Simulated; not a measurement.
# Preparing Li3As (P6_3/mmc) as a host crystal

Aim: the runs on the perfect crystal Li3As (P6_3/mmc) that a defect calculation needs first.

Main program and level: unnamed code; plane-wave PAW DFT, LDA; relaxation of the host's cell and atoms; PAW set soft_1, in the first sound run; inputs show where later runs differ.

**1. The structure**

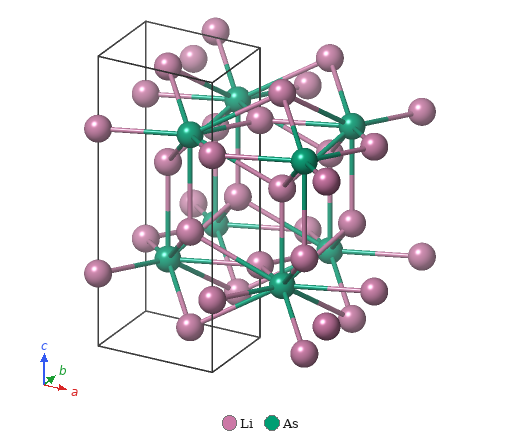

The starting structure, seen slightly off an axis (lithium pink, arsenic teal). 2×2×1 cells are drawn. Bonds to atoms that aren't drawn are left out. Some periodic images of atoms are drawn too.

**2. Host cell relaxation**

Cell and atoms are relaxed together, until forces and stress fall under their thresholds.

Contents of cell/input.yaml:

```yaml
crystal:
  lattice:
    - [4.3414715, 0.0, 0.0]
    - [-2.1707357, 3.7598246, 0.0]
    - [0.0, 0.0, 7.745609]
  atoms:
    - { symbol: Li, position: [0.0, 0.0, 0.25] }
    - { symbol: Li, position: [0.0, 0.0, 0.75] }
    - { symbol: Li, position: [0.33333333, 0.66666667, 0.585215] }
    - { symbol: Li, position: [0.66666667, 0.33333333, 0.085215] }
    - { symbol: Li, position: [0.66666667, 0.33333333, 0.414785] }
    - { symbol: Li, position: [0.33333333, 0.66666667, 0.914785] }
    - { symbol: As, position: [0.33333333, 0.66666667, 0.25] }
    - { symbol: As, position: [0.66666667, 0.33333333, 0.75] }
basis:
  ecutwfc: 420
  xc_grid: 2
hamiltonian:
  xc: lda
  pseudopotentials: { kind: paw, paw: { folder: soft_1 }, xc_functional: pbe }
kpoints:
  mp_grid: { grid: [7, 7, 4] }
scf:
  occupations: { method: fixed }
  max_iter: 100
relax:
  f_tol: 0.005
  max_steps: 60
  cell: {}
output:
  forces: true
  stress: true
checkpoint:
  write: "../cell.run"
  compress: false
  write_wavefunctions: false
  write_every: 100000
```

Run with:

```bash
dft run input.yaml --threads 4 --pin off --max-ram 15073MiB --backend cpu --events-out ev --progress --plain --runs-dir out
```

Numbers of over 12 decimals in the logs are rounded to 6 here.

Log:

```text
[... repeated set-up lines and file paths are left out, and long positions are rounded to six places ...]
Engine: dft, aarch64-unknown-linux-gnu
Pseudopotentials: kind: paw
Pseudopotential: Li, paw, valence charge 3, recommended cutoff 420 eV (normal), soft_1/Li.paw
Pseudopotential: As, paw, valence charge 15, recommended cutoff 420 eV (normal), soft_1/As.paw
Functional definition: SPW92
  exchange = slater_x
  correlation = pw_c
Crystal: 8 atoms, lattice volume = 126.433 Å³
Basis set: ecut = 420 eV, 2443 PW (Γ), exchange–correlation on 60×60×108 points (8 copies of the dense FFT grid, shifted against one another)
Bands: 32, of which v1, the nominal top of the filled ones, is band 24 counted from 1 (23 counted from 0)
Symmetry: 24 space group operations
Space group: P63/mmc (ITA 194), of the structure as read, at distance tolerance 5.0e-5 Å
k-points: 24 of 196
Non-local potential: Li, projectors of the file, l = 0: 3, l = 1: 2, l = 2: 1
Non-local potential: As, projectors of the file, l = 0: 2, l = 1: 2, l = 2: 3, l = 3: 1
PAW form: soft (Blöchl's): semilocal exchange-correlation on the pseudo side does not see the compensation charge
PAW frozen core: As, regenerated for the run's functional, and the local potential with it (the file was generated under x = pbe(κ = 0.804, μ = 0.219515), c = pbe(β = 0.066725))
PAW one-centre angular grid: Li, 110 points (default); XC on 64 Gauss nodes
PAW one-centre angular grid: As, 590 points (default); XC on 64 Gauss nodes
Initial density: superposition of atomic densities (chi_scale 0.1, normalization cell, long waves kept (reshape's long-wave potential 0.00 eV rms))
Initial wavefunctions: pseudopotential atomic-orbital guess
Functional: x = slater, c = lda
SCF iter   1: F=—  HF=-10763.539420 eV  |F-HF|=—  |Δ(HF+E_count)|=         —  Δρ=2.71e-2  dr2=8.59e-1  ethr=3.10e-3  ⟨swp⟩=4.5  Hψ=2497  notcnv=0  defer=119
preconditioner: auto → Resta (q_TF=auto, 2.322 Å⁻¹)  ε∞=3.6  [insulator: Δε(μ)=0.948 eV  Ē_g=8.176 eV  n_scr=22 (ndim 8)  ℏωp=13.2 eV  f_vac=0.000  ε∞_Penn≈3.6]
SCF iter   2: F=—  HF=-10763.372880 eV  |F-HF|=—  |Δ(HF+E_count)|=   1.67e-1  Δρ=1.54e-2  dr2=3.29e-1  ethr=1.79e-3  ⟨swp⟩=2.0  Hψ=1026  notcnv=0  defer=126
SCF iter   3: F=—  HF=-10763.296390 eV  |F-HF|=—  |Δ(HF+E_count)|=   7.65e-2  Δρ=2.32e-3  dr2=1.22e-2  ethr=6.86e-4  ⟨swp⟩=3.0  Hψ=1195  notcnv=0  defer=109
automatic band count: iteration 3 solves 31 bands in place of 32: the levels show a gap, and the empty bands left out lie too high to hold charge; the band table lists the bands solved (type scf.n_extra_bands for more)
SCF iter   4: F=—  HF=-10763.287718 eV  |F-HF|=—  |Δ(HF+E_count)|=   8.67e-3  Δρ=1.24e-3  dr2=2.89e-3  ethr=2.54e-5  ⟨swp⟩=2.1  Hψ=1189  notcnv=0  defer=120
SCF iter   5: F=—  HF=-10763.287643 eV  |F-HF|=—  |Δ(HF+E_count)|=   7.47e-5  Δρ=2.90e-4  dr2=1.46e-4  ethr=6.03e-6  ⟨swp⟩=2.0  Hψ=900  notcnv=0  defer=120
SCF iter   6: F=—  HF=-10763.287696 eV  |F-HF|=—  |Δ(HF+E_count)|=   5.24e-5  Δρ=5.27e-5  dr2=4.74e-6  ethr=3.03e-7  ⟨swp⟩=2.0  Hψ=751  notcnv=0  defer=69
SCF iter   7: F=—  HF=-10763.287699 eV  |F-HF|=—  |Δ(HF+E_count)|=   2.66e-6  Δρ=9.41e-6  dr2=1.51e-7  ethr=9.87e-9  ⟨swp⟩=2.0  Hψ=937  notcnv=0  defer=39
SCF iter   8: F=-10763.287699 eV  HF=-10763.287699 eV  |F-HF|=2.46e-9  |Δ(HF+E_count)|=   6.58e-8  Δρ=1.43e-6  dr2=3.55e-9  ethr=2.08e-10  ⟨swp⟩=4.0  Hψ=2143  notcnv=0
SCF 1 converged in 8 iterations: F = -10763.287699 eV  dr2 = 3.55e-9
  greatest PAW one-centre occupation: 1.000 electrons in one spin orbital (limit 2), on the Li atom at site 1 (counted from 0), in its partial waves of l = 0
relax step   1: F+E_penalty+E_count = -10763.28769860 eV  Δ(F+E_penalty+E_count) = +0.000e0 eV  max|allowed force component| = 1.965e-2 eV/Å  Δτ_max = 0.0000 Å  P = -2.085 GPa  Ω = 126.433 Å³  (8 SCF iters, dr2 threshold 1.00e-7 eV, accepted)
[... the SCF cycles and remarks between the steps are left out from here to the last step ...]
relax step   2: F+E_penalty+E_count = -10763.33677943 eV  Δ(F+E_penalty+E_count) = -4.908e-2 eV  max|allowed force component| = 3.091e-2 eV/Å  Δτ_max = 0.0057 Å  P = +0.009 GPa  Ω = 119.286 Å³  energy of the carried Pulay correction = +6.095e-4 eV  (5 SCF iters, dr2 threshold 8.00e-7 eV, accepted)
relax step   3: F+E_penalty+E_count = -10763.33689652 eV  Δ(F+E_penalty+E_count) = -1.171e-4 eV  max|allowed force component| = 2.754e-2 eV/Å  Δτ_max = 0.0107 Å  P = +0.022 GPa  Ω = 119.138 Å³  energy of the carried Pulay correction = +6.224e-4 eV  (5 SCF iters, dr2 threshold 7.66e-8 eV, accepted)
relax step   4: F+E_penalty+E_count = -10763.33728055 eV  Δ(F+E_penalty+E_count) = -3.840e-4 eV  max|allowed force component| = 1.358e-4 eV/Å  Δτ_max = 0.0051 Å  P = -0.002 GPa  Ω = 119.259 Å³  energy of the carried Pulay correction = +6.118e-4 eV  (5 SCF iters, dr2 threshold 8.10e-8 eV, accepted)
Initial wavefunctions: pseudopotential atomic-orbital guess (no wavefunctions were taken with the density)
iter 1 solved again at ethr=1.51e-8 eV; its pass at ethr=3.10e-3 eV (dr2=7.26e-6 eV) is discarded
SCF iter   1: F=—  HF=-10763.336707 eV  |F-HF|=—  |Δ(HF+E_count)|=         —  Δρ=2.66e-5  dr2=2.16e-7  ethr=1.51e-8  ⟨swp⟩=3.1  Hψ=4289  notcnv=0  defer=141
SCF iter   2: F=—  HF=-10763.336708 eV  |F-HF|=—  |Δ(HF+E_count)|=   1.10e-6  Δρ=1.61e-5  dr2=1.17e-7  ethr=4.50e-10  ⟨swp⟩=2.0  Hψ=993  notcnv=0  defer=105
SCF iter   3: F=—  HF=-10763.336708 eV  |F-HF|=—  |Δ(HF+E_count)|=   1.85e-8  Δρ=4.85e-6  dr2=9.25e-9  ethr=2.43e-10  ⟨swp⟩=2.0  Hψ=888  notcnv=0  defer=105
SCF iter   4: F=—  HF=-10763.336708 eV  |F-HF|=—  |Δ(HF+E_count)|=   4.03e-9  Δρ=6.03e-7  dr2=3.05e-10  ethr=1.93e-11  ⟨swp⟩=2.0  Hψ=948  notcnv=0  defer=105
SCF iter   5: F=-10763.336708 eV  HF=-10763.336708 eV  |F-HF|=1.82e-12  |Δ(HF+E_count)|=  7.64e-11  Δρ=8.45e-8  dr2=1.50e-11  ethr=1.00e-12  ⟨swp⟩=4.0  Hψ=2326  notcnv=0
SCF 5 converged in 5 iterations: F = -10763.336708 eV  dr2 = 1.50e-11
relax step   5: F+E_penalty+E_count = -10763.33670817 eV  Δ(F+E_penalty+E_count) = +5.724e-4 eV  max|allowed force component| = 1.558e-4 eV/Å  Δτ_max = 0.0000 Å  P = -0.003 GPa  Ω = 119.259 Å³  stress off target by 3.66e-3 GPa  SCF on the basis re-selected at this cell (its energy is not comparable with the rows above)  (5 SCF iters)
basis re-selected at this cell: Δ(F+E_penalty+E_count) = +5.724e-4 eV, ΔP = -0.001 GPa vs the last step (what re-selecting the basis moved, of the pressure what is left beyond the Pulay correction that the steps carried, after the strain that the cell walked [...]
SCF converged after 5 iterations
Free energy (F): -10763.336708 eV
Harris-Foulkes:  -10763.336708 eV  (|F-HF|=1.82e-12)
Internal energy: -10763.336708 eV  (E = F + TS)
E sigma→0 (E₀):  -10763.336708 eV
Fermi energy:    4.477071 eV
--- Per-component energies (eV) ---
  E_band       = -1064.252526
  E_kinetic    = 300.860126
  E_local      = -5483.589663  (includes V_loc(G=0)·N_el)
  E_nonlocal   = -894.724601
  E_hartree    = 2785.076152
  E_xc         = -196.921548
  E_vxc        = -221.606483  (∫ρ·V_xc dr)
  E_paw        = -3994.460990  (= ΣΔE_a)
  E_vpaw       = -335.345809  (= ΣTr[D̂ρ^β])
  E_aug_tail   = 0.001482  (compensation charges beyond the density's cutoff)
  E_ewald      = -3283.728124
  E_core_change = 4.150458  (= ΣΔE_core)
  E_smearing   = -0.000000  (= −TS)
  E_closure    = -0.000000  (closes the sum)
  Σ components = -10763.336708   (vs F -10763.336708, Δ=0.00e0)
--- Forces (eV/Å), atoms counted from 1 ---
  atom   1  Li    -0.00000000     0.00000000     0.00000000
  atom   2  Li     0.00000000     0.00000000     0.00000000
  atom   3  Li    -0.00000000    -0.00000000     0.00015575
  atom   4  Li     0.00000000    -0.00000000     0.00015575
  atom   5  Li     0.00000000    -0.00000000    -0.00015575
  atom   6  Li    -0.00000000    -0.00000000    -0.00015575
  atom   7  As    -0.00000000     0.00000000     0.00000000
  atom   8  As     0.00000000    -0.00000000     0.00000000
  max |Σ_I F_I| component: 3.38e-17 eV/Å
--- Stress (GPa, compression-positive) ---
       -0.003153      -0.000000       0.000000
        0.000000      -0.003153       0.000000
        0.000000       0.000000      -0.003661
  P = ⅓ Tr σ = -0.0033 GPa (-0.033 kbar)
--- Relaxed structure (4 steps of the walk, 4 accepted, 1 SCFs on fresh bases) ---
  F+E_penalty+E_count = -10763.33670817 eV   max|allowed force component| = 1.558e-4 eV/Å   (the final SCF, on the basis selected at the relaxed cell)
  cell:  # Å, volume = 119.2590 Å³
    - [4.257287, -2.8307751252556857e-8, 0.0]
    - [-2.128644, 3.686919, 0.0]
    - [0.0, 0.0, 7.597922]
  atoms:
    - { symbol: Li, position: [0, 0, 0.25] }
    - { symbol: Li, position: [0, 0, 0.750000] }
    - { symbol: Li, position: [0.333333, 0.666667, 0.585207] }
    - { symbol: Li, position: [0.666667, 0.333333, 0.085207] }
    - { symbol: Li, position: [0.666667, 0.333333, 0.414793] }
    - { symbol: Li, position: [0.333333, 0.666667, 0.914793] }
    - { symbol: As, position: [0.333333, 0.666667, 0.25] }
    - { symbol: As, position: [0.666667, 0.333333, 0.750000] }
```

Wall time 6.9 s (4 threads of Arm Neoverse V1, shared host); peak memory 0.46 GiB; 25 s of CPU time.

Step by step:

```
step  energy less that of the first step (eV)  largest force component (eV/Å)  pressure (GPa)  volume (Å³)
   1                                   0.0000                          0.0197           -2.08       126.43
   2                                  -0.0491                          0.0309            0.01       119.29
   3                                  -0.0492                          0.0275            0.02       119.14
   4                                  -0.0496                          0.0001            0.00       119.26
  5*                                  -0.0490                          0.0002            0.00       119.26
```

Relaxation steps marked * repeat the geometry before them on a plane-wave basis chosen anew for their cell, so energy and pressure can jump there.

Forces are held to the 24 operations that the run works with; a distortion that breaks them can't arise in this run.

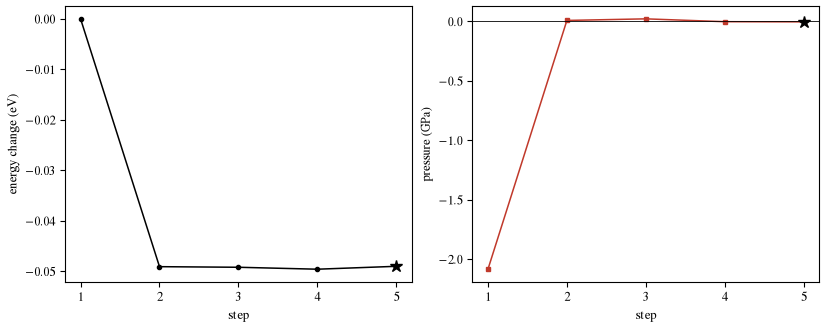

Energy and pressure along the relaxation. Stars mark steps on a basis chosen anew.

```
conventional cell, symmetrised  before  after  change
                         a (Å)   4.341  4.257  -1.9 %
                         b (Å)   4.341  4.257  -1.9 %
                         c (Å)   7.746  7.598  -1.9 %
              volume (Å³/atom)   15.80  14.91  -5.7 %
```

Numbers from this step:

```
pressure : -0.003323 GPa
```

The relaxation ends with a largest force component of 1.6e-4 eV/Å and a pressure of 0.00 GPa.

**3. Dielectric tensors of the host**

The response to a uniform electric field gives the electronic dielectric tensor.

This step: plane-wave PAW DFPT, PBEsol; dielectric tensors, Born charges and zone-centre modes of the host; PAW set soft_1.

Contents of eps/input.yaml:

```yaml
crystal:
  lattice:
    - [4.2572871833, -2.83e-08, 0.0]
    - [-2.1286435671, 3.6869188661, 0.0]
    - [0.0, 0.0, 7.5979215061]
  atoms:
    - { symbol: Li, position: [0.0, 0.0, 0.25] }
    - { symbol: Li, position: [0.0, 0.0, 0.75] }
    - { symbol: Li, position: [0.3333333333, 0.6666666667, 0.585206845] }
    - { symbol: Li, position: [0.6666666667, 0.3333333333, 0.085206845] }
    - { symbol: Li, position: [0.6666666667, 0.3333333333, 0.414793155] }
    - { symbol: Li, position: [0.3333333333, 0.6666666667, 0.914793155] }
    - { symbol: As, position: [0.3333333333, 0.6666666667, 0.25] }
    - { symbol: As, position: [0.6666666667, 0.3333333333, 0.75] }
basis:
  ecutwfc: 420
hamiltonian:
  xc: pbesol
  pseudopotentials: { kind: paw, paw: { folder: soft_1 }, xc_functional: pbe }
kpoints:
  mp_grid: { grid: [7, 7, 3] }
scf:
  occupations: { method: fixed }
  max_iter: 100
phonons:
  method: dfpt
  dielectric: true
  rigid_motions: translations
```

Log:

```text
[...]
Crystal: 8 atoms, lattice volume = 119.259 Å³
Basis set: ecut = 420 eV, 2335 PW (Γ), exchange–correlation on 60×60×108 points (8 copies of the dense FFT grid, shifted against one another)
Bands: 32, of which v1, the nominal top of the filled ones, is band 24 counted from 1 (23 counted from 0)
Symmetry: 24 space group operations
k-points: 44 of 147 (irreducible under 2 space group operations, time reversal used)
[...]
SCF iter   1: F=—  HF=-10850.014317 eV  |F-HF|=—  |Δ(HF+E_count)|=         —  Δρ=3.01e-2  dr2=9.45e-1  ethr=3.10e-3  ⟨swp⟩=4.3  Hψ=4872  notcnv=0  defer=204
[...]
SCF iter  10: F=-10849.716076 eV  HF=-10849.716076 eV  |F-HF|=5.46e-12  |Δ(HF+E_count)|=  2.91e-11  Δρ=5.78e-8  dr2=6.19e-12  ethr=1.00e-12  ⟨swp⟩=11.5  Hψ=9106  notcnv=0
SCF 1 converged in 10 iterations: F = -10849.716076 eV  dr2 = 6.19e-12
[...]
NSCF: frozen V_eff on 17 k-points
DFPT response loops at Γ: preconditioner auto → Resta (q_TF=auto, 2.344 Å⁻¹)  ε∞=9.4 (no band partly filled); β = 1.00, the filter's whole step (`scf.mixing.beta` (0.50) is not read by the response loops at its default; [...]
── the response to a field inside a basis, on 10×10×6 k-points: an SCF that follows is theirs, and a resumed run solves both again ──
Bands: 25, of which v1, the nominal top of the filled ones, is band 24 counted from 1 (23 counted from 0)
k-points: 90 of 600 (irreducible under 8 space group operations)
[...]
Eigensolver: Dense (90 Hₖ)
SCF iter   1: F=—  HF=-10849.704839 eV  |F-HF|=—  |Δ(HF+E_count)|=         —  Δρ=1.05e-4  dr2=1.03e-5  ethr=1.00e-1
[...]
SCF iter   4: F=-10849.704843 eV  HF=-10849.704843 eV  |F-HF|=7.80e-9  |Δ(HF+E_count)|=   5.09e-8  Δρ=4.97e-6  dr2=4.20e-8  ethr=8.97e-10
SCF 1 converged in 4 iterations: F = -10849.704843 eV  dr2 = 4.20e-8
[...]
WARN: field response: ε∞ stands inside a basis, on 10×10×6 points; [...]
SCF converged after 10 iterations
Free energy (F): -10849.716076 eV
[...]
Internal energy: -10849.716076 eV  (E = F + TS)
E sigma→0 (E₀):  -10849.716076 eV
Fermi energy:    4.625393 eV
[...]
--- Band table (eV; the first three rows and the last of 44) ---
[...]
[... further k-points left out ...]
--- Phonons (Γ-DFPT): 6 representative perturbations + reference, on 44 of 147 k-points (Σ response iterations 19) ---
  k mesh reduced under 2 symmetry operations, with k and −k counted as one. Each operation leaves every solved perturbation unchanged. A smaller set is not considered because the run solves the response to a homogeneous field
  ASR residual: 1.758e-5 → 0.000e0 eV/Å²; symmetrization residual: 3.143e-6 eV/Å²
  ASR residual per site (eV/Å²): 1.76e-5 1.76e-5 5.99e-6 5.99e-6 5.99e-6 5.99e-6 1.76e-5 1.76e-5
  Γ frequencies (cm⁻¹): 0.00 0.00 0.00 83.83 83.83 148.18 174.00 195.92 234.94 234.94 259.74 259.74 324.58 324.58 326.72 326.72 333.81 362.83 466.71 466.71 466.93 469.67 469.67 490.75
  ε∞ (high-frequency dielectric tensor):
        7.461564     0.000000     0.000000
        0.000000     7.461564     0.000000
        0.000000     0.000000     7.660725
  ε⁰ (static dielectric tensor: ions relaxed, cell fixed):
       11.250531     0.000000     0.000000
        0.000000    11.250531     0.000000
        0.000000     0.000000    11.976149
  ε⁰ − ε∞ (ionic part):
        3.788966     0.000000     0.000000
        0.000000     3.788966     0.000000
        0.000000     0.000000     4.315423
  softest optical mode at Γ: 83.83 cm⁻¹; the repairs (sum rule, projections) moved no ω² at Γ by more than (1.91 cm⁻¹)²
  Born effective charges Z* (e; rows j = field, columns β = displacement):
    site 0:
         0.95210    0.00000   -0.00000
         0.00000    0.95210    0.00000
        -0.00000    0.00000    0.44204
    site 1:
         0.95210    0.00000   -0.00000
         0.00000    0.95210    0.00000
        -0.00000    0.00000    0.44204
    site 2:
         0.74576    0.00000    0.00000
         0.00000    0.74576   -0.00000
        -0.00000    0.00000    0.98572
    site 3:
         0.74576    0.00000    0.00000
         0.00000    0.74576    0.00000
         0.00000    0.00000    0.98572
    site 4:
         0.74576    0.00000   -0.00000
         0.00000    0.74576   -0.00000
         0.00000   -0.00000    0.98572
    site 5:
         0.74576    0.00000    0.00000
         0.00000    0.74576    0.00000
         0.00000    0.00000    0.98572
    site 6:
        -2.44362   -0.00000   -0.00000
        -0.00000   -2.44362    0.00000
        -0.00000    0.00000   -2.41349
    site 7:
        -2.44362   -0.00000   -0.00000
        -0.00000   -2.44362    0.00000
        -0.00000    0.00000   -2.41349
  Z* charge neutrality: 4.420e-3 e pre-enforcement
  solved inside a basis spanned on kpoints, on 10×10×6 k-points, its susceptibility summed on 14×14×8: ε∞ is read to err by 2.5e-2, Z* by 1.7e-2 e (field_mesh: kpoints solves on kpoints); Z* is corrected for what the basis lacks
  optical modes at Γ without the LO–TO term, one row a degenerate level:
      ω (cm⁻¹)  modes    IR ((D/Å)²/amu)
         83.83      2             0.0000
        148.18      1             0.0000
        174.00      1             3.3875
        195.92      1             0.0000
        234.94      2             0.0000
        259.74      2            26.0681
        324.58      2             0.0000
[...]
optical modes at Γ + LO–TO along q̂ = [1.0000, 0.0000, 0.0000]:
      ω (cm⁻¹)  modes    IR ((D/Å)²/amu)
[...]
optical modes at Γ + LO–TO along q̂ = [0.0000, 1.0000, 0.0000]:
      ω (cm⁻¹)  modes    IR ((D/Å)²/amu)
[...]
optical modes at Γ + LO–TO along q̂ = [0.0000, 0.0000, 1.0000]:
      ω (cm⁻¹)  modes    IR ((D/Å)²/amu)
[...]
189.07      1             1.5874
        195.92      1             0.0000
        234.94      2             0.0000
        259.74      2            26.0681
        324.58      2             0.0000
        326.72      2             0.0000
        362.83      1             0.0000
        384.09      1            16.2194
        466.71      2             8.1317
        466.93      1             0.0000
        469.67      2             0.0000
        490.75      1             0.0000
```

Elapsed: 1.7 min, on 4 threads; peak memory 1.1 GiB.

In the SCF lines HF is the Harris–Foulkes energy and dr2 the Hartree energy of the density residual, in eV; the loop may stop once dr2 is under the threshold and the program's other checks hold. Hψ counts applications of the Hamiltonian.

Electronic dielectric tensor:

```
7.46 0.00 0.00
0.00 7.46 0.00
0.00 0.00 7.66
```

Static dielectric tensor:

```
11.25  0.00  0.00
 0.00 11.25  0.00
 0.00  0.00 11.98
```

The principal values of the electronic dielectric tensor are 7.46, 7.46 and 7.66. The principal values of the static dielectric tensor are 11.25, 11.25 and 11.98.

[end of part 1 of 3]

[Logs are printed without paths, hosts, clocks, repeated set-up lines and the standing remarks that a program may print on its own settings, such as how far it seeks lower states.]

[Hosts, paths, dates, database ids (printed as entryN), source tags and the programs' standing remarks are cut or masked in the printed files.]

[Runs of the host that timed out are not shown.]

[For some hosts the program warned that the k-mesh of the response run may be too coarse for force constants and the static dielectric constant; such warnings are not always shown.]
